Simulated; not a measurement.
**CH3Zn: single-point calculation**

The run: single-point calculation of CH3Zn, multiplicity 2, SMILES [CH2][ZnH]. Method and program: UKS PBE0-D4/def2-TZVPP.

The geometry is a minimum found at another level. The geometry comes from this level: PBE0-D4/def2-TZVP.

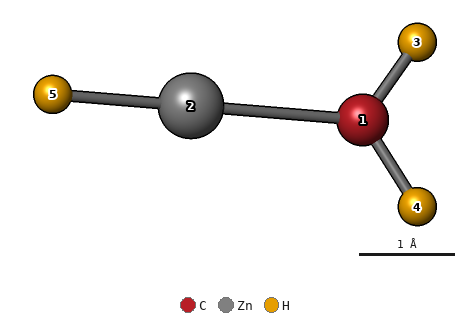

The structure as given in the input (ball-and-stick view, seen at a tilt; atoms are numbered from 1 in the order of the input). Sticks mark near contacts.

### The input
```yaml
crystal:
  periodic: [false, false, false]
  atoms:
    - {symbol: C, position_ang: [-0.379147, -0.733066, 0.062762]}
    - {symbol: Zn, position_ang: [0.494930, 0.956845, -0.081817]}
    - {symbol: H, position_ang: [-0.192082, -1.447131, 0.862770]}
    - {symbol: H, position_ang: [-1.122638, -1.094667, -0.645299]}
    - {symbol: H, position_ang: [1.198937, 2.318019, -0.198427]}
basis:
  gaussian: {orbitals: def2-TZVPP}
magnetization: {spin_polarized: true, initial_magnetization: 1}
hamiltonian: {xc: pbe0, dispersion: d4}
output: {orbitals: {seedname: orbitals}}
```

Machine: 2 threads of Intel Xeon, 31 GiB of memory available, shared host.

Run as:
```bash
dft run in.yaml --threads 2 --pin off --events-out ev --progress --plain --max-ram 4352MiB
```

### Output
```
Functional definition: PBE0
  name "PBE0"
  cite "Adamo & Barone, J. Chem. Phys. 110, 6158 (1999) doi:10.1063/1.478522"
  cite "Perdew, Burke & Ernzerhof, Phys. Rev. Lett. 77, 3865 (1996) doi:10.1103/PhysRevLett.77.3865"
  parent pbe
  parameter a = 0.25
  parameter kappa = 0.804
  parameter beta = 0.06672455060314922
  exchange = (1 - a)*pbe_x(kappa = kappa, mu = beta*pi^2/3) + a*exact_x
  correlation = pbe_c(beta = beta)
941 factors; their error is unknown
mean field evaluation 1: about -49490.6119 eV, gradient 3.8e1 eV
mean field evaluation 2: about -49484.2338 eV, gradient 6.5e1 eV
mean field evaluation 4: about -49495.5709 eV, gradient 3.2e0 eV
mean field evaluation 8: about -49495.6920 eV, gradient 4.4e-2 eV
mean field evaluation 16: about -49495.6921 eV, gradient 8.3e-6 eV
mean field -49495.69205465 eV, -1818.9331336233 hartree, gradient 8.3e-6 eV, S^2 0.754650; 0 other end points of the search recorded, 0 dependent functions left out
reference -49495.69208523 eV, -1818.9331347472 hartree; 20, 19 occupied and 117, 118 virtual orbitals, 941 factors
Total energy: -49495.73806701 eV, -1818.9348245463 hartree
```

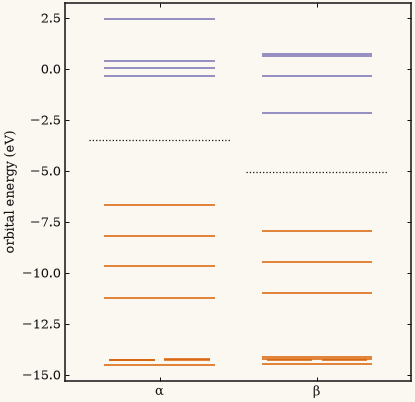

Orbital energies near the frontier for α and β spins; the dotted line parts filled from empty levels, and levels within 0.02 eV of each other stand side by side. α: highest filled −6.66 eV, lowest empty −0.36 eV, 6.30 eV apart; β: highest filled −7.97 eV, lowest empty −2.17 eV, 5.80 eV apart.

### Summary

```csv
quantity,value
outcome,converged
total energy,−49495.7381 eV
mean-field energy,−49495.6921 eV
dispersion energy,−0.0460 eV
⟨S²⟩,0.755
SCF solution under orbital rotations,stable
HOMO (either spin),−6.66 eV
LUMO (either spin),−2.17 eV
wall time,1.6 s (CPU time 3 s)
peak memory,0.34 GiB
```
